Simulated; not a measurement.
**Single-point calculation, with input and output: MoTe2 (part 1 of 2)**

- system: MoTe2 (P6₃/mmc, 6 atoms in the cell)
- method: DFT PBEsol, spin-orbit coupling, plane waves, PAW

The structure derives from an entry of the Crystallography Open Database. It belongs to a series of runs on one base structure; here: canted directions held. Figures and captions count atoms from 1; the log counts them from 0 in places.

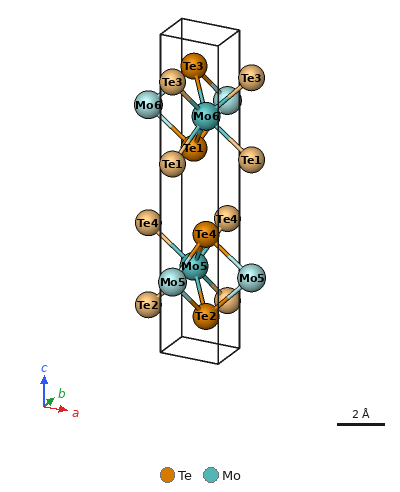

Figure 1. The input geometry (ball-and-stick view of the cell of the calculation, seen slightly off an axis; neighbours outside the cell are drawn fainter; atoms are numbered from 1 in the order of the input).

## Input file
```yaml
crystal:
  lattice:
    - [3.51819974, 0.0, 0.0]
    - [-1.75909987, 3.04685035, 0.0]
    - [0.0, 0.0, 13.97359995]
  atoms:
    - { symbol: Te, position: [0.3333333333, 0.6666666667, 0.621] }
    - { symbol: Te, position: [0.6666666667, 0.3333333333, 0.121] }
    - { symbol: Te, position: [0.3333333333, 0.6666666667, 0.879] }
    - { symbol: Te, position: [0.6666666667, 0.3333333333, 0.379] }
    - { symbol: Mo, position: [0.3333333333, 0.6666666667, 0.25], spin: 2.0, spin_axis: [0.0, 0.0, 1.0] }
    - { symbol: Mo, position: [0.6666666667, 0.3333333333, 0.75], spin: 2.0, spin_axis: [0.5, 0.0, -0.866025] }
basis:
  ecutwfc: 420
  ecutrho_ratio: 4
kpoints:
  mp_grid: { grid: [6, 6, 2] }
hamiltonian:
  xc: pbesol
scf:
  occupations: { method: gaussian, width: 0.05 }
  lower_state_search: "off"
  max_iter: 150
output:
  forces: true
  stress: true
  eigenvalues: true
  populations: true
  hubbard: { sites: [{ site: 4, l: d }, { site: 5, l: d }] }
  write_density: true
  write_potential: true
  elf: true
  volumetric_format: npy
magnetization:
  noncollinear: true
  spin_orbit: true
  spin_locking: { lock_directions: true }
```

Launched with:
```bash
dft run input.yaml --threads 4 --pin off --max-ram 6144MiB --backend cpu --events-out ev --progress --plain --runs-dir out
```

## The program's output
```
Warning: output.stress: scf.convergence.dr2_threshold = 1e-7 eV (the SCF's general default) is looser than the 6e-10 eV advised for a printed stress (1e-10 eV for each atom of the cell: 6). What an SCF threshold leaves in a stress goes as its square root, and in the free energy as the threshold itself, and one threshold admits the most on a small cell: of the crystals measured, under no hybrid functional and no lock of the moments, on runs that ended without the residual-converged pass, on stresses that held no estimate of that error, the worst erred by over 100 MPa in a component at 1e-7 eV an atom and by under 5 at 1e-10. Set scf.convergence.dr2_threshold to 6e-10 eV or tighter. The threshold is an SCF's pass mark: one that does not reach it within its budget of iterations ends unconverged, or closes short of it on a stop that the run arms, and scf.convergence.dr2_threshold's page says what that costs each kind of run
Warning: output.stress: the lock of the moments that magnetization.spin_locking holds to the close lets an SCF meet its threshold on dr2 anywhere within the lock's freeze window, and the stress can move with the moments there: no threshold on dr2 bounds that. The window is the square root of the freeze energy over magnetization.spin_locking.lambda. Set magnetization.spin_locking.freeze_energy_tol to 1e-7 of magnetization.spin_locking.lambda or tighter (1e-7 eV at magnetization.spin_locking.lambda's default), and hold the SCF's own gates tight with it: the threshold on dr2 and, on a non-collinear run, whose gate on the magnetisation can be let go, scf.convergence.magnetization_residual_energy_tol, under 2e-7 eV over the cell's volume in cubic angstroms (a run under these bars is not thereby shown to hold its stress)
Engine: dft, aarch64-unknown-linux-gnu
Pseudopotentials: kind: paw_fr
Pseudopotential: Te, paw_fr, valence charge 16, recommended cutoff 420 eV (normal), Te.paw#standard-fr
Pseudopotential: Mo, paw_fr, valence charge 14, recommended cutoff 420 eV (normal), Mo.paw#standard-fr
Functional definition: PBEsol
  exchange = pbesol_x
  correlation = pbesol_c
Crystal: 6 atoms, lattice volume = 149.789 Å³
Basis set: ecut = 420 eV, 2909 PW (Γ), exchange–correlation on 48×48×192 points (8 copies of the dense FFT grid, shifted against one another)
Bands: 112, of which v1, the nominal top of the filled ones, is band 92 counted from 1 (91 counted from 0)
Symmetry: 1 space group operations + 1 with time reversal
Magnetic group: BNS 5.15 (UNI 22), of the structure as read, at distance tolerance 5.3e-5 Å
k-points: 42 of 72 (time reversal used)
Projection manifold: j_resolved (fully-relativistic pseudo-atomic orbitals)
Non-local potential: Te, projectors of the file, l = 0: 2, l = 1: 4, l = 2: 4, l = 3: 4
Non-local potential: Mo, projectors of the file, l = 0: 3, l = 1: 4, l = 2: 4, l = 3: 2
PAW form: soft (Blöchl's): semilocal exchange-correlation on the pseudo side does not see the compensation charge
PAW frozen core: Te, regenerated for the run's functional, and the local potential with it (the file was generated under x = pbe(κ = 0.804, μ = 0.2195149727645171), c = pbe(β = 0.06672455060314922))
PAW frozen core: Mo, regenerated for the run's functional, and the local potential with it (the file was generated under x = pbe(κ = 0.804, μ = 0.2195149727645171), c = pbe(β = 0.06672455060314922))
PAW one-centre angular grid: Te, 590 points (default); XC on 64 Gauss nodes
PAW one-centre angular grid: Mo, 590 points (default); XC on 64 Gauss nodes
Initial density: superposition of atomic densities (chi_scale 0.1, normalization cell)
Starting moments: Σ|m| = 4 μB on 2 of 6 sites
Initial wavefunctions: pseudopotential atomic-orbital guess
Functional: x = pbesol(κ = 0.804, μ = 0.12345679012345678), c = pbesol(β = 0.046)
SCF iter   1: F=-37412.810703 eV  HF=-37416.044258 eV  |F-HF|=3.23e0  |Δ(HF+E_count)|=         —  Δρ=8.25e-2  dr2=5.18e0  dr2_m=2.67e0  ethr=3.10e-3  |M|=7.08e-3 ∫|m|=1.21e0 μB  |m|>n=0.0e0 m-floor=0.0e0 τ_xc=8.2e-4 mc-row=0.0e0  β_m=0.30  ⟨swp⟩=8.8  Hψ=23262  notcnv=0  defer=42
preconditioner: auto → Resta (q_TF=auto, 2.515 Å⁻¹)  ε∞=6.4  [insulator: Δε(μ)=0.172 eV  Ē_g=7.830 eV  σ=0.050 eV  W_gap=0.98  n_scr=52 (ndim 8)  ℏωp=18.2 eV  f_vac=0.007  D(μ)=0.03/eV (n_scr^D=0)  ε∞_Penn≈6.4]
spin=Noncollinear: Resta preconditioning applied to the charge; magnetization (m_x, m_y, m_z) channels mix plain (no charge-response kernel on spin).
SCF iter   2: F=-37414.814140 eV  HF=-37415.567767 eV  |F-HF|=7.54e-1  |Δ(HF+E_count)|=   4.76e-1  Δρ=5.93e-2  dr2=1.71e0  dr2_m=1.38e0  ethr=3.10e-3  |M|=5.74e-3 ∫|m|=1.07e0 μB  |m|>n=0.0e0 m-floor=0.0e0 τ_xc=6.6e-4 mc-row=0.0e0  β_m=0.51  ⟨swp⟩=2.1  Hψ=6161  notcnv=0  defer=589
SCF iter   3: F=-37415.456846 eV  HF=-37415.575790 eV  |F-HF|=1.19e-1  |Δ(HF+E_count)|=   8.02e-3  Δρ=2.52e-2  dr2=3.17e-1  dr2_m=2.48e-1  ethr=1.86e-3  |M|=2.62e-3 ∫|m|=6.10e-1 μB  |m|>n=0.0e0 m-floor=0.0e0 τ_xc=2.1e-4 mc-row=0.0e0  β_m=0.66  ⟨swp⟩=2.9  Hψ=5667  notcnv=0  defer=590
SCF iter   4: F=-37415.596475 eV  HF=-37415.593317 eV  |F-HF|=3.16e-3  |Δ(HF+E_count)|=   1.75e-2  Δρ=3.32e-3  dr2=6.87e-3  dr2_m=4.37e-3  ethr=3.45e-4  |M|=3.03e-4 ∫|m|=1.89e-1 μB  |m|>n=0.0e0 m-floor=0.0e0 τ_xc=2.0e-5 mc-row=0.0e0  β_m=0.82  ⟨swp⟩=3.6  Hψ=7531  notcnv=0  defer=532
SCF iter   5: F=-37415.599437 eV  HF=-37415.599450 eV  |F-HF|=1.36e-5  |Δ(HF+E_count)|=   6.13e-3  Δρ=7.84e-4  dr2=1.09e-3  dr2_m=2.39e-4  ethr=7.46e-6  |M|=1.29e-4 ∫|m|=4.80e-2 μB  |m|>n=0.0e0 m-floor=0.0e0 τ_xc=1.3e-6 mc-row=0.0e0  β_m=0.91  ⟨swp⟩=2.1  Hψ=8099  notcnv=0  defer=520
SCF iter   6: F=-37415.599919 eV  HF=-37415.600016 eV  |F-HF|=9.67e-5  |Δ(HF+E_count)|=   5.65e-4  Δρ=2.14e-4  dr2=1.83e-4  dr2_m=2.29e-6  ethr=1.19e-6  |M|=6.15e-6 ∫|m|=4.52e-3 μB  |m|>n=0.0e0 m-floor=0.0e0 τ_xc=1.8e-8 mc-row=0.0e0  β_m=0.96  ⟨swp⟩=2.8  Hψ=7979  notcnv=0  defer=520
SCF iter   7: F=-37415.599832 eV  HF=-37415.600059 eV  |F-HF|=2.26e-4  |Δ(HF+E_count)|=   4.27e-5  Δρ=2.21e-4  dr2=2.49e-4  dr2_m=3.53e-7  ethr=1.98e-7  |M|=1.13e-5 ∫|m|=9.67e-4 μB  |m|>n=0.0e0 m-floor=0.0e0 τ_xc=1.0e-9 mc-row=0.0e0  β_m=0.74  ⟨swp⟩=2.0  Hψ=5424  notcnv=0  defer=520
SCF iter   8: F=-37415.600043 eV  HF=-37415.600040 eV  |F-HF|=3.50e-6  |Δ(HF+E_count)|=   1.90e-5  Δρ=6.73e-5  dr2=4.11e-6  dr2_m=1.82e-6  ethr=1.98e-7  |M|=1.60e-5 ∫|m|=1.92e-3 μB  |m|>n=0.0e0 m-floor=0.0e0 τ_xc=2.1e-9 mc-row=0.0e0  β_m=0.87  ⟨swp⟩=2.0  Hψ=5201  notcnv=0  defer=520
SCF iter   9: F=-37415.600040 eV  HF=-37415.600040 eV  |F-HF|=4.09e-7  |Δ(HF+E_count)|=   4.58e-8  Δρ=3.50e-5  dr2=6.14e-7  dr2_m=5.05e-7  ethr=4.46e-9  |M|=1.59e-6 ∫|m|=1.41e-3 μB  |m|>n=0.0e0 m-floor=0.0e0 τ_xc=1.0e-9 mc-row=0.0e0  β_m=0.83  ⟨swp⟩=2.0  Hψ=6118  notcnv=0  defer=520
iter 10 did not close the SCF: its close was put off for a magnetic moment that had not settled (scf_convergence_deferred on its scf_iter line)
SCF iter  10: F=-37415.600040 eV  HF=-37415.600040 eV  |F-HF|=5.15e-8  |Δ(HF+E_count)|=   6.54e-7  Δρ=1.03e-5  dr2=2.53e-8  dr2_m=4.15e-8  ethr=1.09e-10  |M|=1.18e-6 ∫|m|=4.25e-4 μB  |m|>n=0.0e0 m-floor=0.0e0 τ_xc=1.0e-10 mc-row=0.0e0  β_m=0.91  ⟨swp⟩=17.5  Hψ=36336  notcnv=0
iter 11 did not close the SCF: its close was put off for a magnetic moment that had not settled (scf_convergence_deferred on its scf_iter line)
SCF iter  11: F=-37415.600040 eV  HF=-37415.600040 eV  |F-HF|=1.26e-9  |Δ(HF+E_count)|=   6.49e-8  Δρ=2.44e-6  dr2=3.34e-9  dr2_m=3.00e-9  ethr=2.75e-11  |M|=3.03e-7 ∫|m|=1.28e-4 μB  |m|>n=0.0e0 m-floor=0.0e0 τ_xc=1.2e-11 mc-row=0.0e0  β_m=0.94  ⟨swp⟩=6.0  Hψ=24700  notcnv=0
iter 12 did not close the SCF: its close was put off for a magnetic moment that had not settled (scf_convergence_deferred on its scf_iter line)
SCF iter  12: F=-37415.600040 eV  HF=-37415.600040 eV  |F-HF|=5.09e-10  |Δ(HF+E_count)|=   3.62e-9  Δρ=7.27e-7  dr2=9.00e-10  dr2_m=2.43e-10  ethr=3.63e-12  |M|=4.28e-7 ∫|m|=3.69e-5 μB  |m|>n=0.0e0 m-floor=0.0e0 τ_xc=2.3e-12 mc-row=0.0e0  β_m=0.89  ⟨swp⟩=5.0  Hψ=23823  notcnv=0
SCF iter  13: F=-37415.600040 eV  HF=-37415.600040 eV  |F-HF|=0.00e0  |Δ(HF+E_count)|=  2.18e-11  Δρ=1.08e-7  dr2=8.78e-12  dr2_m=7.30e-12  ethr=1.00e-12  |M|=6.79e-8 ∫|m|=4.82e-6 μB  |m|>n=0.0e0 m-floor=0.0e0 τ_xc=9.5e-14 mc-row=0.0e0  ⟨swp⟩=5.0  Hψ=21933  notcnv=0
WARN: the starting moments were not kept: the SCF closed with an absolute magnetisation of 4.8e-6 μB, where they sum to 4 μB in size (2 sites). That is at most 0.1 of that sum. Measured as dr2_m measures the in/out step, that magnetisation stands 1.1e-12 eV from none, at or under the dr2_threshold of 1.0e-7 eV: it is no larger than a step whose dr2_m would equal this threshold. The system may hold no moment; this SCF shows only that its start led to no more than that. To try another start: raise the starting moments (crystal.atoms[].spin, magnetization.per_species, magnetization.initial_magnetization, or on a non-collinear deck that types none of these the spinor_matrix: blocks that start its atoms; where the total moment is fixed, keep their sum and leave initial_magnetization as it is; typed ones take the place of any that the run laid by itself, positive ones on a crystal's lanthanoids without a Hubbard term where scf.initial_density.shell_occupations: [] is typed) or, if the notice of its spin-set hold's release reads "site moments contracting" or "site moments show no strong build", lengthen the hold (scf.mixing.spin_hold: { on: { confirm: 4 } }). Each may lead to a state that holds a moment.
SCF 1 converged in 13 iterations: F = -37415.600040 eV  dr2 = 8.78e-12
  greatest PAW one-centre occupation: 0.999 electrons in one spin orbital (limit 2), on the Mo atom at site 4 (counted from 0), in its partial waves of l = 0
```

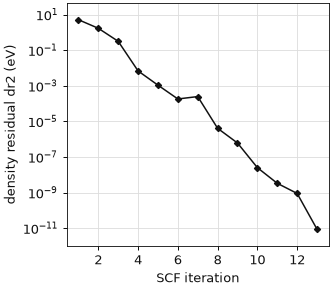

Figure 2. Convergence of the self-consistent field: density residual dr2 against the SCF iteration. The residual falls almost steadily, with no more than small rises.

```
SCF converged after 13 iterations
Stability not checked: this state was not tested for a lower state beside it, because a magnetisation constraint still acts at the end of the SCF (magnetization_constraint; see scf.lower_state_search)
Magnetization: |M| = 0.0000 μB,  M = (-0.0000, +0.0000, -0.0000) μB
Absolute magnetization: 0.0000 μB (∫|m|, with the PAW one-centre terms)
  site 0: m = (+0.0000, +0.0000, +0.0000) μB, |m| = 0.0000 μB  (R = 1.12 Å)
  site 1: m = (+0.0000, +0.0000, -0.0000) μB, |m| = 0.0000 μB  (R = 1.12 Å)
  site 2: m = (+0.0000, -0.0000, +0.0000) μB, |m| = 0.0000 μB  (R = 1.12 Å)
  site 3: m = (+0.0000, -0.0000, -0.0000) μB, |m| = 0.0000 μB  (R = 1.12 Å)
  site 4: m = (-0.0000, +0.0000, +0.0000) μB, |m| = 0.0000 μB  (R = 1.12 Å)
  site 5: m = (-0.0000, -0.0000, -0.0000) μB, |m| = 0.0000 μB  (R = 1.12 Å)
--- Magnetisation constraints (ε_frz = 1.0e-4 eV) ---
  site  kind           target                            achieved (μB)             |Δ|max (μB)  g (eV/μB)                     λ_eff  esc  ok   flags
  4     per_site_axis  ê (+0.000, +0.000, +1.000) ≥0.00  (-0.000, +0.000, +0.000)  1.06e-6      (-2.1e-6, +1.2e-22, +0.0e0)   1.000  0    yes
  5     per_site_axis  ê (+0.500, +0.000, -0.866) ≥0.00  (-0.000, -0.000, -0.000)  6.51e-7      (-1.3e-6, -1.9e-22, -7.5e-7)  1.000  0    yes
Free energy (F): -37415.600040 eV
Harris-Foulkes:  -37415.600040 eV  (|F-HF|=0.00e0)
Internal energy: -37415.600040 eV  (E = F + TS)
E sigma→0 (E₀):  -37415.600040 eV
Fermi energy:    12.746300 eV
--- Per-component energies (eV) ---
  E_band       = -1152.399341
  E_kinetic    = 1611.396605
  E_local      = -7408.145819  (includes V_loc(G=0)·N_el)
  E_nonlocal   = -937.998707
  E_hartree    = 4136.942253
  E_xc         = -860.866611
  E_vxc        = -876.818916  (∫ρ·V_xc dr)
  E_paw        = -24642.239506  (= ΣΔE_a)
  E_vpaw       = -1814.716416  (= ΣTr[D̂ρ^β])
  E_aug_tail   = -0.000608  (compensation charges beyond the density's cutoff)
  E_constr_dc  = 0.000000  (∫m·b dr)
  E_ewald      = -9316.622022
  E_core_change = 1.934376  (= ΣΔE_core)
  E_smearing   = -0.000000  (= −TS)
  E_closure    = -0.000000  (closes the sum)
  E_penalty    = 0.000000  (constraint; not in F)
  Σ components = -37415.600040   (vs F -37415.600040, Δ=0.00e0)
--- Forces (eV/Å), atoms counted from 1 ---
  atom   1  Te    -0.00000000    -0.00000000     0.07406398
  atom   2  Te     0.00000000     0.00000000     0.07406341
  atom   3  Te     0.00000000    -0.00000000    -0.07406398
  atom   4  Te    -0.00000000     0.00000000    -0.07406341
  atom   5  Mo     0.00000000    -0.00000000     0.00000000
  atom   6  Mo     0.00000000     0.00000001     0.00000000
  max |Σ_I F_I| component: 2.51e-9 eV/Å
```

The run behind this (6 atoms in its input) took 2.2 min (wall time) on 4 threads of Arm Neoverse V2, with a peak memory of 2.1 GiB. The host was shared, and the program was a development build.
